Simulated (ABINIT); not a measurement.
# A GW chain in ABINIT: BaO (Fm-3m)

Aim: the G0W0 gap of BaO (Fm-3m) on LDA, step by step.

Program: ABINIT 10.8.3. Level of theory: LDA and many-body steps on it, plane waves. Results are calculated unless marked as measured.

The database entry behind the starting cell differs from later determinations by our own check (about 0.7 % short), so it need not match the best structure at ambient conditions.

### 1. Starting point

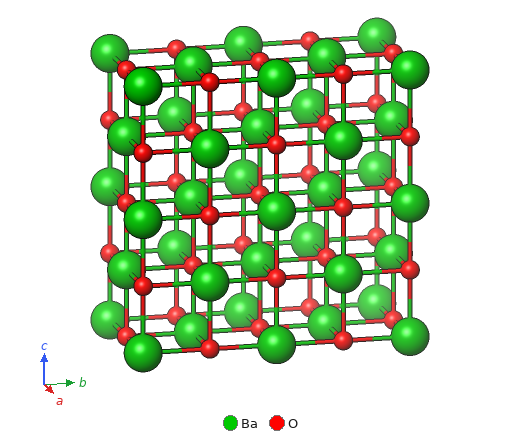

The starting structure, seen slightly off an axis (barium green, oxygen red). 1×2×2 cells are drawn. This picture shows the conventional cell, with its axes. Some periodic images of atoms are drawn too.

Structure file:

```cif
data_structure
_symmetry_space_group_name_H-M 'P 1'
_symmetry_Int_Tables_number 1
_cell_length_a 3.8891
_cell_length_b 3.8891
_cell_length_c 3.8891
_cell_angle_alpha 60.000
_cell_angle_beta 60.000
_cell_angle_gamma 60.000
_cell_volume 41.59
loop_
_atom_site_label
_atom_site_type_symbol
_atom_site_fract_x
_atom_site_fract_y
_atom_site_fract_z
_atom_site_occupancy
Ba1 Ba 0.00000 0.00000 0.00000 1
O2 O 0.50000 0.50000 0.50000 1
```

The cell and positions come from the Crystallography Open Database and are kept as given unless a step says otherwise. Spin-orbit coupling is left out unless a step names it.

### 2. Ground state

This step: ABINIT 10.8.3; DFT, LDA, plane waves, norm-conserving pseudopotentials.

The ground-state density comes first.

run.abi reads:

```
acell 3*1.0 Angstrom
rprim 
  -0.000000000000 2.750000000000 2.750000000000
  2.750000000000 -0.000000000000 2.750000000000
  2.750000000000 2.750000000000 -0.000000000000
ntypat 2
znucl 56 8
natom 2
typat 1 2
xred 
  0.000000000000 0.000000000000 0.000000000000
  0.500000000000 0.500000000000 0.500000000000
pp_dirpath "pseudos"
pseudos "Ba.upf, O.upf"
ecut 36
ngkpt 6 6 6
nshiftk 1
shiftk 0 0 0
kptopt 1
chksymbreak 0
nband 13
occopt 1
tolvrs 1e-10
nstep 60
prtwf 0
optforces 0
optstress 0
indata_prefix "in"
outdata_prefix "out"
tmpdata_prefix "tmp"
```

Launch:

```console
$ OMP_NUM_THREADS=1 mpirun -n 4 abinit run.abi > log
```

Numbers of over 12 decimals in the logs are rounded to 6 here.

The log of the run:

```text
.Version 10.8.3 of ABINIT. v10.8.2 released Aug 2026.

 Symmetries : space group Fm -3 m (#225); Bravais cF (face-center cubic)
================================================================================
 Values of the parameters that define the memory need of the present run
     intxc =       0    ionmov =       0      iscf =       7    lmnmax =       6
     lnmax =       6     mgfft =      40  mpssoang =       3    mqgrid =    3001
     natom =       2  nloc_mem =       1    nspden =       1   nspinor =       1
    nsppol =       1      nsym =      48    n1xccc =    2501    ntypat =       2
    occopt =       1   xclevel =       1
-    mband =          13        mffmem =           1         mkmem =           4
       mpw =        2909          nfft =       64000          nkpt =          16
================================================================================
  Rough estimation (10% accuracy) of disk space for files :
================================================================================

--------------------------------------------------------------------------------
------------- Echo of variables that govern the present computation ------------
--------------------------------------------------------------------------------
 -outvars: echo values of preprocessed input variables --------
            acell      1.8897261259E+00  1.8897261259E+00  1.8897261259E+00 Bohr

      chksymbreak           0
             ecut      3.60000000E+01 Hartree
-          fftalg         312

              ixc       -1012
              kpt      0.00000000E+00  0.00000000E+00  0.00000000E+00
                       1.66666667E-01  0.00000000E+00  0.00000000E+00
                       3.33333333E-01  0.00000000E+00  0.00000000E+00
                       5.00000000E-01  0.00000000E+00  0.00000000E+00
                       1.66666667E-01  1.66666667E-01  0.00000000E+00
                       3.33333333E-01  1.66666667E-01  0.00000000E+00
                       5.00000000E-01  1.66666667E-01  0.00000000E+00
                      -3.33333333E-01  1.66666667E-01  0.00000000E+00
                      -1.66666667E-01  1.66666667E-01  0.00000000E+00
   [... 5 further rows ...]
                      -3.33333333E-01  3.33333333E-01  1.66666667E-01
                      -3.33333333E-01  5.00000000E-01  1.66666667E-01
         kptrlatt        6    0    0      0    6    0      0    0    6
          kptrlen      4.40958592E+01
P           mkmem           4
            natom           2
            nband          13
            ngfft          40      40      40
             nkpt          16
            nstep          60
             nsym          48
           ntypat           2
              occ      2.000000  2.000000  2.000000  2.000000  2.000000  2.000000
                       2.000000  2.000000  0.000000  0.000000  0.000000  0.000000
                       0.000000
        optforces           0
        optstress           0
            prtwf           0
            rprim     -0.0000000000E+00  2.7500000000E+00  2.7500000000E+00
[...]
spgroup         225

           tolvrs      1.00000000E-10

             xred      0.0000000000E+00  0.0000000000E+00  0.0000000000E+00
[...]
znucl       56.00000    8.00000

================================================================================

 chkinp: Checking input parameters for consistency.

================================================================================
== DATASET  1 ==================================================================
-   mpi_nproc: 4, omp_nthreads: 1 (-1 if OMP is not activated)

--- !DatasetInfo
iteration_state: {dtset: 1, }
dimensions: {natom: 2, nkpt: 16, mband: 13, nsppol: 1, nspinor: 1, nspden: 1, mpw: 2909, }
cutoff_energies: {ecut:  36.0, pawecutdg:  -1.0, }
electrons: {nelect:   1.60000000E+01, charge:   0.00000000E+00, occopt:   1.00000000E+00, tsmear:   1.00000000E-02, }

 Real(R)+Recip(G) space primitive vectors, cartesian coordinates (Bohr,Bohr^-1):
 R(1)=  0.0000000  5.1967468  5.1967468  G(1)= -0.0962140  0.0962140  0.0962140
 R(2)=  5.1967468  0.0000000  5.1967468  G(2)=  0.0962140 -0.0962140  0.0962140
 R(3)=  5.1967468  5.1967468  0.0000000  G(3)=  0.0962140  0.0962140 -0.0962140
 Unit cell volume ucvol=  2.8068854E+02 bohr^3
 Angles (23,13,12)=  6.00000000E+01  6.00000000E+01  6.00000000E+01 degrees

 getcut: wavevector=  0.0000  0.0000  0.0000  ngfft=  40  40  40
         ecut(hartree)=     36.000   => boxcut(ratio)=   2.01510

--- Pseudopotential description ------------------------------------------------
- Ba Generated using ONCVPSP code by D. R. Hamann
- 56.00000  10.00000  180309                  znucl, zion, pspdat
12 -1012 2 -1 1912                            pspcod,pspxc,lmax,lloc,mmax
     nproj     2     2     2
  pspatm : epsatm=   25.95172157
         --- l  ekb(1:nproj) -->
[...]
pspatm: atomic psp has been read  and splines computed

- O Generated using ONCVPSP code by D. R. Hamann
-  8.00000   6.00000  201201                  znucl, zion, pspdat
12 -1012 2 -1 926                             pspcod,pspxc,lmax,lloc,mmax
     nproj     2     2     1
  pspatm : epsatm=    6.27558587
         --- l  ekb(1:nproj) -->
[...]
1   -4.798959   -1.172522
             2   -1.033686
 pspatm: atomic psp has been read  and splines computed

   5.15636919E+02                                ecore*ucvol(ha*bohr**3)
--------------------------------------------------------------------------------

_setup2: Arith. and geom. avg. npw (full set) are    2900.005    2899.988

================================================================================

--- !BeginCycle
iteration_state: {dtset: 1, }
solver: {iscf: 7, nstep: 60, nline: 4, wfoptalg: 0, }
tolerances: {tolvrs: 1.00E-10, }

     iter   Etot(hartree)      deltaE(h)  residm     vres2
 ETOT  1  -44.552317118835    -4.455E+01 6.892E-02 1.083E+03
 ETOT  2  -43.871688508275     6.806E-01 6.182E-03 3.543E+03
 ETOT  3  -44.750051378876    -8.784E-01 1.753E-02 1.521E+02
 ETOT  4  -44.785994814306    -3.594E-02 3.965E-03 3.769E+00
 ETOT  5  -44.787074140366    -1.079E-03 2.748E-03 6.982E-02
 ETOT  6  -44.787072792815     1.348E-06 2.815E-03 7.621E-02
 ETOT  7  -44.787084689086    -1.190E-05 3.617E-04 5.049E-04
 ETOT  8  -44.787084863858    -1.748E-07 2.068E-04 1.613E-05
 ETOT  9  -44.787084870836    -6.978E-09 6.226E-05 8.412E-07
 ETOT 10  -44.787084870997    -1.615E-10 7.589E-05 1.443E-09
 ETOT 11  -44.787084870998    -6.395E-14 2.489E-05 3.318E-11

 At SCF step   11       vres2   =  3.32E-11 < tolvrs=  1.00E-10 =>converged.

--- !ResultsGS
iteration_state: {dtset: 1, }
comment   : Summary of ground state results
lattice_vectors:
- [ -0.0000000,   5.1967468,   5.1967468, ]
- [  5.1967468,  -0.0000000,   5.1967468, ]
- [  5.1967468,   5.1967468,  -0.0000000, ]
lattice_lengths: [   7.34931,    7.34931,    7.34931, ]
lattice_angles: [ 60.000,  60.000,  60.000, ] # degrees, (23, 13, 12)
lattice_volume:   2.8068854E+02
convergence: {deltae: -6.395E-14, res2:  3.318E-11, residm:  2.489E-05, diffor:  0.000E+00, }
etotal    :  -4.47870849E+01
entropy   :   0.00000000E+00
fermie    :   2.00147958E-01
cartesian_stress_tensor: null
pressure_GPa: null
xred      :
- [  0.0000E+00,   0.0000E+00,   0.0000E+00, Ba]
- [  5.0000E-01,   5.0000E-01,   5.0000E-01,  O]
cartesian_forces: null
force_length_stats: {min: null, max: null, mean: null, }

 Integrated electronic density in atomic spheres:
 ------------------------------------------------
 Atom  Sphere_radius  Integrated_density
    1        2.00000          5.29230545
    2        2.00000          6.04689360
================================================================================

 ----iterations are completed or convergence reached----

 Mean square residual over all n,k,spin=   13.592E-08; max=  24.892E-06
 reduced coordinates (array xred) for    2 atoms
       0.000000000000      0.000000000000      0.000000000000
       0.500000000000      0.500000000000      0.500000000000
 rms dE/dt=  0.0000E+00; max dE/dt=  0.0000E+00; dE/dt below (all hartree)
    1       0.000000000000      0.000000000000      0.000000000000
    2       0.000000000000      0.000000000000      0.000000000000

 cartesian coordinates (angstrom) at end:
    1      0.000000     0.000000     0.000000
    2      2.750000     2.750000     2.750000
 length scales=  1.889726125908  1.889726125908  1.889726125908 bohr
              =  1.000000000000  1.000000000000  1.000000000000 angstroms
 prteigrs : about to open file out_EIG
 Fermi (or HOMO) energy (hartree) =   0.20015   Average Vxc (hartree)=  -0.38291
 Eigenvalues (hartree) for nkpt=  16  k points:
 kpt#   1, nband= 13, wtk=  0.00463, kpt=  0.0000  0.0000  0.0000 (reduced coord)
  -0.74914   -0.34096   -0.17546   -0.17546   -0.17546    0.18349    0.18349    0.18349
   0.32599    0.37068    0.37068    0.37068    0.45780
 prteigrs : prtvol=0 or 1, do not print more k-points.

--- !EnergyTerms
iteration_state     : {dtset: 1, }
comment             : Components of total free energy in Hartree
kinetic             :  1.75390228265098E+01
hartree             :  7.07563962521190E+00
xc                  : -1.08359486468419E+01
Ewald energy        : -3.62875665574323E+01
psp_core            :  1.83704301511493E+00
local_psp           : -2.50300405908424E+01
non_local_psp       :  9.14765457282376E-01
total_energy        : -4.47870848709976E+01
total_energy_eV     : -1.21871866525625E+03
band_energy         : -2.36862249590979E+00

== END DATASET(S) ==============================================================
================================================================================

 -outvars: echo values of variables after computation  --------
           etotal     -4.4787084871E+01
            nband          13
             nkpt          16
          spgroup         225
 [... the other variables as echoed above ...]

 Calculation completed.
```

Elapsed: 6.2 s, on 4 MPI ranks of Arm Neoverse V2, shared host; peak memory 0.29 GiB; 24 s of CPU time.

This step gave:

```
total energy               : -1218.7187 eV
gap                        : 1.801 eV
k of the valence top       : 0.5, 0.5, 0
k of the conduction bottom : 0.5, 0.5, 0
least direct gap           : 1.801 eV
```

The gap is direct, at (0.500, 0.500, 0.000).

### 3. Bands along the symmetry lines

Levels along a band path, at the cheap level, show where the edges lie and whether the meshes to come will hold them.

run.abi reads:

```
acell 3*1.0 Angstrom
rprim 
  -0.000000000000 2.750000000000 2.750000000000
  2.750000000000 -0.000000000000 2.750000000000
  2.750000000000 2.750000000000 -0.000000000000
ntypat 2
znucl 56 8
natom 2
typat 1 2
xred 
  0.000000000000 0.000000000000 0.000000000000
  0.500000000000 0.500000000000 0.500000000000
pp_dirpath "pseudos"
pseudos "Ba.upf, O.upf"
ecut 36
iscf -2
irdden 1
kptopt 0
nkpt 50
kpt 
  0.00000000 0.00000000 0.00000000
  0.06250000 0.00000000 0.06250000
  0.12500000 0.00000000 0.12500000
  0.18750000 0.00000000 0.18750000
  0.25000000 0.00000000 0.25000000
  0.31250000 0.00000000 0.31250000
  0.37500000 0.00000000 0.37500000
  0.43750000 0.00000000 0.43750000
  0.50000000 0.00000000 0.50000000
  0.51562500 0.03125000 0.51562500
  0.53125000 0.06250000 0.53125000
  0.54687500 0.09375000 0.54687500
  0.56250000 0.12500000 0.56250000
  0.57812500 0.15625000 0.57812500
  0.59375000 0.18750000 0.59375000
  0.60937500 0.21875000 0.60937500
  0.62500000 0.25000000 0.62500000
  0.37500000 0.37500000 0.75000000
  0.32812500 0.32812500 0.65625000
  0.28125000 0.28125000 0.56250000
  0.23437500 0.23437500 0.46875000
  0.18750000 0.18750000 0.37500000
  0.14062500 0.14062500 0.28125000
  0.09375000 0.09375000 0.18750000
  0.04687500 0.04687500 0.09375000
  0.00000000 0.00000000 0.00000000
  0.06250000 0.06250000 0.06250000
  0.12500000 0.12500000 0.12500000
  0.18750000 0.18750000 0.18750000
  0.25000000 0.25000000 0.25000000
  0.31250000 0.31250000 0.31250000
  0.37500000 0.37500000 0.37500000
  0.43750000 0.43750000 0.43750000
  0.50000000 0.50000000 0.50000000
  0.50000000 0.46875000 0.53125000
  0.50000000 0.43750000 0.56250000
  0.50000000 0.40625000 0.59375000
  0.50000000 0.37500000 0.62500000
  0.50000000 0.34375000 0.65625000
  0.50000000 0.31250000 0.68750000
  0.50000000 0.28125000 0.71875000
  0.50000000 0.25000000 0.75000000
  0.50000000 0.21875000 0.71875000
  0.50000000 0.18750000 0.68750000
  0.50000000 0.15625000 0.65625000
  0.50000000 0.12500000 0.62500000
  0.50000000 0.09375000 0.59375000
  0.50000000 0.06250000 0.56250000
  0.50000000 0.03125000 0.53125000
  0.50000000 0.00000000 0.50000000
istwfk *1
nband 15
nbdbuf 2
tolwfr 1e-08
nstep 40
prtwf 0
prtvol 0
indata_prefix "in"
outdata_prefix "out"
tmpdata_prefix "tmp"
```

The log of the run:

```text
.Version 10.8.3 of ABINIT. v10.8.2 released Aug 2026.

 Symmetries : space group Fm -3 m (#225); Bravais cF (face-center cubic)
[... echo of the input left out ...]
== DATASET  1 ==================================================================
-   mpi_nproc: 4, omp_nthreads: 1 (-1 if OMP is not activated)

--- !DatasetInfo
iteration_state: {dtset: 1, }
dimensions: {natom: 2, nkpt: 50, mband: 15, nsppol: 1, nspinor: 1, nspden: 1, mpw: 2922, }
cutoff_energies: {ecut:  36.0, pawecutdg:  -1.0, }
electrons: {nelect:   1.60000000E+01, charge:   0.00000000E+00, occopt:   1.00000000E+00, tsmear:   1.00000000E-02, }

 Real(R)+Recip(G) space primitive vectors, cartesian coordinates (Bohr,Bohr^-1):
 R(1)=  0.0000000  5.1967468  5.1967468  G(1)= -0.0962140  0.0962140  0.0962140
 R(2)=  5.1967468  0.0000000  5.1967468  G(2)=  0.0962140 -0.0962140  0.0962140
 R(3)=  5.1967468  5.1967468  0.0000000  G(3)=  0.0962140  0.0962140 -0.0962140
 Unit cell volume ucvol=  2.8068854E+02 bohr^3
 Angles (23,13,12)=  6.00000000E+01  6.00000000E+01  6.00000000E+01 degrees

 getcut: wavevector=  0.0000  0.0000  0.0000  ngfft=  40  40  40
         ecut(hartree)=     36.000   => boxcut(ratio)=   2.01510

--- Pseudopotential description ------------------------------------------------
- Ba Generated using ONCVPSP code by D. R. Hamann
- 56.00000  10.00000  180309                  znucl, zion, pspdat
12 -1012 2 -1 1912                            pspcod,pspxc,lmax,lloc,mmax
     nproj     2     2     2
  pspatm : epsatm=   25.95172157
         --- l  ekb(1:nproj) -->
             0    6.668455    0.685657
             1    5.046948    0.410312
             2    2.551809    0.419281
 pspatm: atomic psp has been read  and splines computed

- O Generated using ONCVPSP code by D. R. Hamann
-  8.00000   6.00000  201201                  znucl, zion, pspdat
12 -1012 2 -1 926                             pspcod,pspxc,lmax,lloc,mmax
     nproj     2     2     1
  pspatm : epsatm=    6.27558587
         --- l  ekb(1:nproj) -->
[...]
2   -1.033686
 pspatm: atomic psp has been read  and splines computed

--------------------------------------------------------------------------------

================================================================================
 prteigrs : about to open file out_EIG
 Non-SCF case, kpt    1 (  0.00000  0.00000  0.00000), residuals and eigenvalues=
  2.93E-09  6.09E-09  1.24E-09  1.20E-09  3.14E-09  2.49E-09  5.38E-09  9.22E-09
  1.06E-09  1.65E-09  4.59E-09  8.47E-09  8.13E-09  9.41E-09  1.49E-09
 -7.4914E-01 -3.4096E-01 -1.7546E-01 -1.7546E-01 -1.7546E-01  1.8349E-01
  1.8349E-01  1.8349E-01  3.2599E-01  3.7068E-01  3.7068E-01  3.7068E-01
[...]
Non-SCF case, kpt    2 (  0.06250  0.00000  0.06250), residuals and eigenvalues=
  2.72E-09  1.42E-09  2.45E-09  4.23E-09  6.96E-09  3.07E-09  1.90E-09  1.76E-09
[...]
2.81E-09  4.53E-09  3.23E-09  5.36E-09  8.30E-09  1.28E-09  2.20E-09  5.94E-09
  3.90E-09  5.86E-09  5.83E-09  6.80E-09  2.43E-09  3.01E-09  9.98E-09
[...]
Non-SCF case, kpt   49 (  0.50000  0.03125  0.53125), residuals and eigenvalues=
[...]
Non-SCF case, kpt   50 (  0.50000  0.00000  0.50000), residuals and eigenvalues=
[...]
-7.3595E-01 -3.4828E-01 -2.3512E-01 -1.9901E-01 -1.9901E-01  1.9206E-01
  1.9206E-01  2.0015E-01  2.6634E-01  4.2303E-01  5.3345E-01  5.3729E-01
[...]
--- !ResultsGS
iteration_state: {dtset: 1, }
comment   : Summary of ground state results
lattice_vectors:
- [ -0.0000000,   5.1967468,   5.1967468, ]
- [  5.1967468,  -0.0000000,   5.1967468, ]
- [  5.1967468,   5.1967468,  -0.0000000, ]
lattice_lengths: [   7.34931,    7.34931,    7.34931, ]
lattice_angles: [ 60.000,  60.000,  60.000, ] # degrees, (23, 13, 12)
lattice_volume:   2.8068854E+02
convergence: {deltae:  0.000E+00, res2:  0.000E+00, residm:  9.918E-09, diffor:  0.000E+00, }
etotal    :  -4.47870849E+01
entropy   :   0.00000000E+00
fermie    :   2.00147958E-01
cartesian_stress_tensor: null
pressure_GPa: null
xred      :
- [  0.0000E+00,   0.0000E+00,   0.0000E+00, Ba]
- [  5.0000E-01,   5.0000E-01,   5.0000E-01,  O]
cartesian_forces: null
force_length_stats: {min: null, max: null, mean: null, }

 Integrated electronic density in atomic spheres:
 ------------------------------------------------
 Atom  Sphere_radius  Integrated_density
[...]
================================================================================

 ----iterations are completed or convergence reached----

 Mean square residual over all n,k,spin=   44.688E-10; max=  99.177E-10
 reduced coordinates (array xred) for    2 atoms
       0.000000000000      0.000000000000      0.000000000000
       0.500000000000      0.500000000000      0.500000000000

 cartesian coordinates (angstrom) at end:
    1      0.000000     0.000000     0.000000
    2      2.750000     2.750000     2.750000
 length scales=  1.889726125908  1.889726125908  1.889726125908 bohr
              =  1.000000000000  1.000000000000  1.000000000000 angstroms
 prteigrs : about to open file out_EIG
 Eigenvalues (hartree) for nkpt=  50  k points:
 kpt#   1, nband= 15, wtk=  1.00000, kpt=  0.0000  0.0000  0.0000 (reduced coord)
[...]
kpt#   2, nband= 15, wtk=  1.00000, kpt=  0.0625  0.0000  0.0625 (reduced coord)
[...]
kpt#   3, nband= 15, wtk=  1.00000, kpt=  0.1250  0.0000  0.1250 (reduced coord)
[...]
kpt#  49, nband= 15, wtk=  1.00000, kpt=  0.5000  0.0313  0.5313 (reduced coord)
  -0.73594   -0.34863   -0.23482   -0.19941   -0.19819    0.19013    0.19182    0.19995
   0.26830    0.42467    0.52495    0.53444    0.56743    0.57859    0.68642
 kpt#  50, nband= 15, wtk=  1.00000, kpt=  0.5000  0.0000  0.5000 (reduced coord)
  -0.73595   -0.34828   -0.23512   -0.19901   -0.19901    0.19206    0.19206    0.20015
   0.26634    0.42303    0.53345    0.53729    0.56740    0.56740    0.69560

== END DATASET(S) ==============================================================
================================================================================

 -outvars: echo values of variables after computation  --------
            nband          15
             nkpt          50
          spgroup         225
 [... the other variables as echoed above ...]

 Calculation completed.
```

Run time: 7.2 s. Hardware: 4 MPI ranks; peak memory 0.28 GiB.

This step gave:

```yaml
gap: 1.801 eV
k_of_the_valence_top: 0.5, 0, 0.5
k_of_the_conduction_bottom: 0.5, 0, 0.5
least_direct_gap: 1.801 eV
```

The gap is 1.801 eV, as in the run before at this level.

Electronic bands along the path, in eV, zero at the top of the highest filled band; v1 is the highest filled band, c1 the lowest empty one:

```
    point      v4     v3     v2     v1    c1    c2    c3    c4
        Γ  -10.22  -0.45  -0.45  -0.45  3.42  4.64  4.64  4.64
        X  -10.86  -0.22  -0.22   0.00  1.80  6.06  9.07  9.17
        U  -10.69  -1.02  -0.82  -0.16  3.28  6.49  7.12  8.71
jump to K  -10.69  -1.02  -0.82  -0.16  3.28  6.49  7.12  8.71
        Γ  -10.22  -0.45  -0.45  -0.45  3.42  4.64  4.64  4.64
        L  -10.35  -2.15  -1.60  -1.60  4.87  7.23  7.23  7.96
        W  -10.27  -1.45  -0.23  -0.23  4.49  4.49  6.98  9.92
        X  -10.86  -0.22  -0.22   0.00  1.80  6.06  9.07  9.17
```

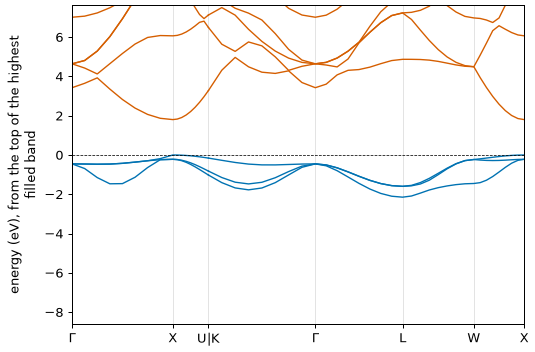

Electronic bands along the path; lines of filled and empty bands in two colours.

(Continued in part 2 of 2.)

[Paths, hosts, dates, memory and timing lines, banners, echoed tables and standing remarks are left out of the program output.]

[Logs are printed without paths, hosts, clocks, repeated set-up lines and the standing remarks that a program may print on its own settings, such as how far it seeks lower states.]

[Runs of the session that timed out or met a known fault of the program may be left out.]

[Hosts, paths, dates, database ids (printed as entryN), source tags and the programs' standing remarks are cut or masked in the printed files.]

[G0W0 gaps are taken among the corrected bands and points alone; a level outside them can change the order at an edge.]

[Where the unnamed code stands beside ABINIT at settings called matched, ABINIT's density can come from a denser mesh and the files from another edition; pairs whose starting gaps differed by over 0.03 eV were left out, so agreement reads better than it is.]
